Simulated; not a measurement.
System: Pm.

Space group P6_3/mmc; spin-polarised. Net moment 21.4 μB in the 4-atom cell of the calculation; other magnetic orders weren't tried. The f shell is treated without a Hubbard term, which puts its levels too near the Fermi level and can give the wrong valence. The cell comes from a database of computed structures, not from a measurement.

```xyz
4
Lattice="3.6762 0.0000 0.0000 -1.8381 3.1837 0.0000 0.0000 0.0000 11.7991" Properties=species:S:1:pos:R:3 pbc="T T T"
Pm    0.0000    0.0000    0.0000
Pm    0.0000    2.1225    2.9498
Pm    0.0000    0.0000    5.8996
Pm    1.8381    1.0612    8.8493
```

Computed with DFT PBE, scalar-relativistic, plane waves, PAW.

What will a map of ρ − Σ ρ(atoms) show?

Answer. Over the whole cell, outside the masked cores, the largest gain lies at the edge of the masked core of Pm, and the largest loss lies there too, in other directions. The rearranged charge, half the integral of |Δρ|, is about 0.37 e an atom.

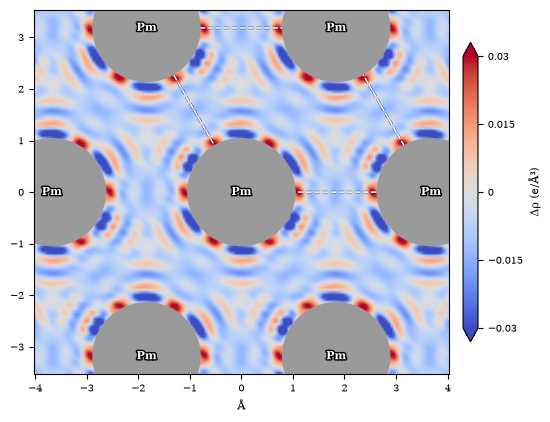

Computed deformation density: a map on the (001) plane of the conventional cell, with grey discs over the atomic cores.

Cores are masked to 1.0 Å (Pm).

Core electrons are frozen (PAW), so the fields are smoothed inside the atomic spheres.

The SCF state may not be the lowest one: other magnetic or orbital orders weren't excluded.

The run behind this (4 atoms in its input) needed 5 min on 2 threads of Arm Neoverse V1, with a peak memory of 3 GiB. The command was `dft run input.yaml --threads 2 --pin off --max-ram 5120MiB --backend cpu --events-out ev --progress --plain --runs-dir out`. The host was shared, and the program was a development build.
